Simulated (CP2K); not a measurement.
**CH2N2 (cyanamide) at PBE0/TZV2P-MOLOPT-PBE0-GTH (core potential)**

Aim: the vertical singlet–triplet gap of CH2N2 (cyanamide) at PBE0/TZV2P-MOLOPT-PBE0-GTH (core potential), from 2 runs. 

The results are computed with CP2K 2026.2.

1 further run of the same task is left out (set aside as unsound or not needed).

**What was measured.**

NIST CCCBDB quotes, for the gas: dipole moment 4.32 D.

How close the calculation comes is told below.

**1. The system as given**

The species is CH2N2 (5 atoms), meant as a singlet with charge 0. As SMILES, `N#CN`. The coordinates come from a PBE0-D4/def2-TZVP relaxation.

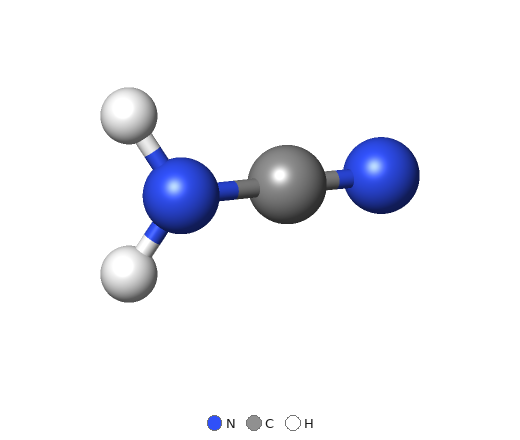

Viewed from a chosen angle; nitrogen blue, carbon grey, hydrogen white.

**2. The energy at PBE0/TZV2P-MOLOPT-PBE0-GTH (core potential)**

File gas.inp:

```
&GLOBAL
    PROJECT gas
    RUN_TYPE ENERGY
    PRINT_LEVEL MEDIUM
&END GLOBAL

&FORCE_EVAL
    METHOD Quickstep
    &DFT
        BASIS_SET_FILE_NAME BASIS_MOLOPT_UZH
        BASIS_SET_FILE_NAME BASIS_ADMM_UZH
        POTENTIAL_FILE_NAME POTENTIAL_UZH
        CHARGE 0
        MULTIPLICITY 1
        &QS
            METHOD GPW
            EPS_DEFAULT 1.0E-10
        &END QS
        &MGRID
            CUTOFF 400
            REL_CUTOFF 50
            NGRIDS 4
        &END MGRID
        &POISSON
            PERIODIC NONE
            POISSON_SOLVER MULTIPOLE
        &END POISSON
        &SCF
            SCF_GUESS ATOMIC
            EPS_SCF 1.0E-06
            MAX_SCF 50
            &OT ON
                MINIMIZER CG
                PRECONDITIONER FULL_SINGLE_INVERSE
            &END OT
            &OUTER_SCF
                EPS_SCF 1.0E-06
                MAX_SCF 5
            &END OUTER_SCF
        &END SCF
        &XC
            &XC_FUNCTIONAL
                &PBE
                    SCALE_X 0.75
                    SCALE_C 1.0
                &END PBE
            &END XC_FUNCTIONAL
            &HF
                FRACTION 0.25
                &SCREENING
                    EPS_SCHWARZ 1.0E-09
                    SCREEN_ON_INITIAL_P F
                &END SCREENING
                &INTERACTION_POTENTIAL
                    POTENTIAL_TYPE COULOMB
                &END INTERACTION_POTENTIAL
                &MEMORY
                    MAX_MEMORY 1050
                &END MEMORY
            &END HF
        &END XC
        &AUXILIARY_DENSITY_MATRIX_METHOD
            ADMM_TYPE ADMMS
            EXCH_CORRECTION_FUNC PBEX
        &END AUXILIARY_DENSITY_MATRIX_METHOD
        &PRINT
            &MOMENTS
                PERIODIC F
                REFERENCE COM
                MAX_MOMENT 1
            &END MOMENTS
            &MO_CUBES
                NLUMO 3
                NHOMO -1
                WRITE_CUBE F
            &END MO_CUBES
            &HIRSHFELD OFF
            &END HIRSHFELD
        &END PRINT
    &END DFT
    &SUBSYS
        &CELL
            ABC [angstrom] 8.3 9.5 9.3
            PERIODIC NONE
        &END CELL
        &COORD
            N      0.447810    -1.270520     1.345510
            C      0.216740    -0.523780     0.496350
            N     -0.007960     0.313840    -0.518670
            H     -0.900000     0.205110    -0.976640
            H      0.243420     1.275350    -0.346570
        &END COORD
        &TOPOLOGY
            &CENTER_COORDINATES
            &END CENTER_COORDINATES
        &END TOPOLOGY
        &KIND N
            BASIS_SET ORB TZV2P-MOLOPT-PBE0-GTH-q5
            BASIS_SET AUX_FIT admm-tzp-q5
            POTENTIAL GTH-PBE0-q5
        &END KIND
        &KIND C
            BASIS_SET ORB TZV2P-MOLOPT-PBE0-GTH-q4
            BASIS_SET AUX_FIT admm-tzp-q4
            POTENTIAL GTH-PBE0-q4
        &END KIND
        &KIND H
            BASIS_SET ORB TZV2P-MOLOPT-PBE0-GTH-q1
            BASIS_SET AUX_FIT admm-tzp-q1
            POTENTIAL GTH-PBE0-q1
        &END KIND
    &END SUBSYS
&END FORCE_EVAL
```

The run is started by

```bash
$ OMP_NUM_THREADS=1 cp2k.psmp gas.inp > gas.out
```

Standard output, cut to the lines that bear on the results:

```text
CP2K| version string:                                       CP2K version 2026.2
[...]
 GLOBAL| Method name                                                        CP2K
[...]
 GLOBAL| Run type                                                         ENERGY
[...]
 DFT| Spin restricted Kohn-Sham (RKS) calculation                            RKS
 DFT| Multiplicity                                                             1
[...]
 DFT| Charge                                                                   0
[...]
 FUNCTIONAL| PBE:
 QS| Method:                                                                 GPW
[...]
 QS| Density cutoff [a.u.]:                                                200.0
[...]
 QS| Relative density cutoff [a.u.]:                                        25.0
[...]
                             - Atoms:                                          5
[...]
                             - Spherical basis functions:                    115
[...]
 Number of electrons:                                                         16
[...]
     1 OT CG       0.80E-01    2.0     0.19508176       -24.5642486714 -2.46E+01
[...]
    25 OT CG       0.79E-01    1.5     0.00000098       -26.7131471130 -9.18E-11
  *** SCF run converged in    25 steps ***
[...]
  Overlap energy of the core charge distribution:               0.00000819078850
  Self energy of the core charge distribution:                -65.73867503966891
  Core Hamiltonian energy:                                     19.61048698514671
  Hartree energy:                                              26.83934283749707
  Exchange-correlation energy:                                 -5.71858610310525
  Hartree-Fock Exchange energy:                                -1.70572398364428
  Total energy:                                               -26.71314711298616
[...]
                     Mulliken Population Analysis
 #  Atom  Element  Kind  Atomic population                           Net charge
       1     N        1          5.202271                             -0.202271
       2     C        2          3.904302                              0.095698
       3     N        1          5.140449                             -0.140449
       4     H        3          0.876692                              0.123308
       5     H        3          0.876286                              0.123714
 # Total charge                             16.000000                  0.000000
[...]
  Dipole moment [Debye]
    X= -0.1626524E+01 Y=  0.3384158E+01 Z= -0.2800609E+01  Total=      4.6841773
[...]
 HOMO - LUMO gap [eV] :    8.947913
 ENERGY| Total FORCE_EVAL ( QS ) energy [hartree]            -26.713147112986157
[...]
```

Wall time 60 s (1 thread of Arm Neoverse V2, shared host); peak memory 0.74 GiB.

**3. The triplet**

File gas.inp:

```
&FORCE_EVAL
  METHOD QUICKSTEP
  &DFT
    BASIS_SET_FILE_NAME BASIS_MOLOPT_UZH
    BASIS_SET_FILE_NAME BASIS_ADMM_UZH
    POTENTIAL_FILE_NAME POTENTIAL_UZH
    CHARGE 0
    MULTIPLICITY 3
    LSD T
    &QS
      METHOD GPW
      EPS_DEFAULT 1.0E-10
    &END QS
    &MGRID
      CUTOFF 400
      REL_CUTOFF 50
      NGRIDS 4
    &END MGRID
    &POISSON
      PERIODIC NONE
      POISSON_SOLVER MULTIPOLE
    &END POISSON
    &SCF
      SCF_GUESS ATOMIC
      EPS_SCF 1.0E-06
      MAX_SCF 40
      &OT ON
        MINIMIZER DIIS
        PRECONDITIONER FULL_ALL
      &END OT
      &OUTER_SCF
        EPS_SCF 1.0E-06
        MAX_SCF 10
      &END OUTER_SCF
    &END SCF
    &XC
      &XC_FUNCTIONAL
        &PBE
          SCALE_X 0.75
          SCALE_C 1.0
        &END PBE
      &END XC_FUNCTIONAL
      &HF
        FRACTION 0.25
        &SCREENING
          EPS_SCHWARZ 1.0E-09
          SCREEN_ON_INITIAL_P F
        &END SCREENING
        &INTERACTION_POTENTIAL
          POTENTIAL_TYPE COULOMB
        &END INTERACTION_POTENTIAL
        &MEMORY
          MAX_MEMORY 1050
        &END MEMORY
      &END HF
    &END XC
    &AUXILIARY_DENSITY_MATRIX_METHOD
      ADMM_TYPE ADMMS
      EXCH_CORRECTION_FUNC PBEX
    &END AUXILIARY_DENSITY_MATRIX_METHOD
    &PRINT
      &MOMENTS
        PERIODIC F
        REFERENCE COM
        MAX_MOMENT 1
      &END MOMENTS
      &MO_CUBES
        NLUMO 1
        NHOMO -1
        WRITE_CUBE F
      &END MO_CUBES
      &HIRSHFELD OFF
      &END HIRSHFELD
    &END PRINT
  &END DFT
  &SUBSYS
    &CELL
      ABC [angstrom] 8.3 9.5 9.3
      PERIODIC NONE
    &END CELL
    &COORD
      SCALED T
      N    0.58119337   0.36600684   0.62484677
      C    0.55335361   0.44461105   0.53353925
      N    0.52628133   0.53278158   0.42439731
      H    0.41880663   0.52133632   0.37515323
      H    0.55656807   0.63399316   0.44290269
    &END COORD
    &KIND N
      BASIS_SET ORB TZV2P-MOLOPT-PBE0-GTH-q5
      BASIS_SET AUX_FIT admm-tzp-q5
      POTENTIAL GTH-PBE0-q5
    &END KIND
    &KIND C
      BASIS_SET ORB TZV2P-MOLOPT-PBE0-GTH-q4
      BASIS_SET AUX_FIT admm-tzp-q4
      POTENTIAL GTH-PBE0-q4
    &END KIND
    &KIND H
      BASIS_SET ORB TZV2P-MOLOPT-PBE0-GTH-q1
      BASIS_SET AUX_FIT admm-tzp-q1
      POTENTIAL GTH-PBE0-q1
    &END KIND
  &END SUBSYS
&END FORCE_EVAL

&GLOBAL
  PROJECT gas
  RUN_TYPE ENERGY
  PRINT_LEVEL MEDIUM
&END GLOBAL
```

The run is started by

```bash
$ OMP_NUM_THREADS=1 cp2k.psmp -i gas.inp -o gas.out
```

Standard output, cut to the lines that bear on the results:

```text
CP2K| version string:                                       CP2K version 2026.2
[...]
 GLOBAL| Method name                                                        CP2K
[...]
 GLOBAL| Run type                                                         ENERGY
[...]
 DFT| Spin unrestricted (spin-polarized) Kohn-Sham calculation               UKS
 DFT| Multiplicity                                                             3
[...]
 DFT| Charge                                                                   0
[...]
 FUNCTIONAL| PBE:
 QS| Method:                                                                 GPW
[...]
 QS| Density cutoff [a.u.]:                                                200.0
[...]
 QS| Relative density cutoff [a.u.]:                                        25.0
[...]
                             - Atoms:                                          5
[...]
                             - Spherical basis functions:                    115
[...]
 Number of electrons:                                                          9
[...]
     1 OT DIIS     0.15E+00    4.4     0.08845854       -24.4409852347 -2.44E+01
[...]
     3 OT DIIS     0.15E+00    3.9     0.00000078       -26.4884852703 -2.45E-09
  *** SCF run converged in     3 steps ***
[...]
  Overlap energy of the core charge distribution:               0.00000819079715
  Self energy of the core charge distribution:                -65.73867503966891
  Core Hamiltonian energy:                                     19.94224597973541
  Hartree energy:                                              26.76930015328766
  Exchange-correlation energy:                                 -5.74538559364854
  Hartree-Fock Exchange energy:                                -1.71597896080286
  Total energy:                                               -26.48848527030009
[...]
  Dipole moment [Debye]
    X= -0.1536715E+01 Y=  0.3173091E+01 Z= -0.2870239E+01  Total=      4.5462366
[...]
 WARNING : did not converge in ot_eigensolver
 number of iterations          299  exceeded maximum
 current gradient / target gradient   1.5529620444610893E-003  /    1.0000000000000001E-005
[...]
 WARNING : did not converge in ot_eigensolver
 number of iterations          299  exceeded maximum
 current gradient / target gradient   4.4537011079209921E-005  /    1.0000000000000001E-005
[...]
 HOMO - LUMO gap [eV] :    3.691912
 ENERGY| Total FORCE_EVAL ( QS ) energy [hartree]            -26.488485270300092
[...]
```

Wall time 2.8 min (1 thread of Arm Neoverse V2, shared host); peak memory 0.97 GiB.

**4. Summary of results**

At PBE0/TZV2P-MOLOPT-PBE0-GTH (core potential):

| quantity | value |
| --- | --- |
| singlet: total energy | -26.71315 Eh |
| singlet: dipole moment | 4.68 D |
| singlet: HOMO energy | -7.99 eV |
| singlet: LUMO energy | 0.96 eV |
| singlet: HOMO–LUMO gap | 8.95 eV |
| triplet: total energy | -26.48849 Eh |
| triplet: dipole moment | 4.55 D |
| triplet: HOMO energy (highest over α and β) | -2.15 eV |
| triplet: ⟨S²⟩ | 2.011 |
| vertical energy of the triplet above the singlet | 6.113 eV |

In words: At this shape the triplet lies 6.11 eV (141 kcal/mol) above the singlet. At PBE0/TZV2P-MOLOPT-PBE0-GTH: The measured dipole moment is 4.32 D (NIST CCCBDB); the computed value is 0.36 D (8 %) too high.
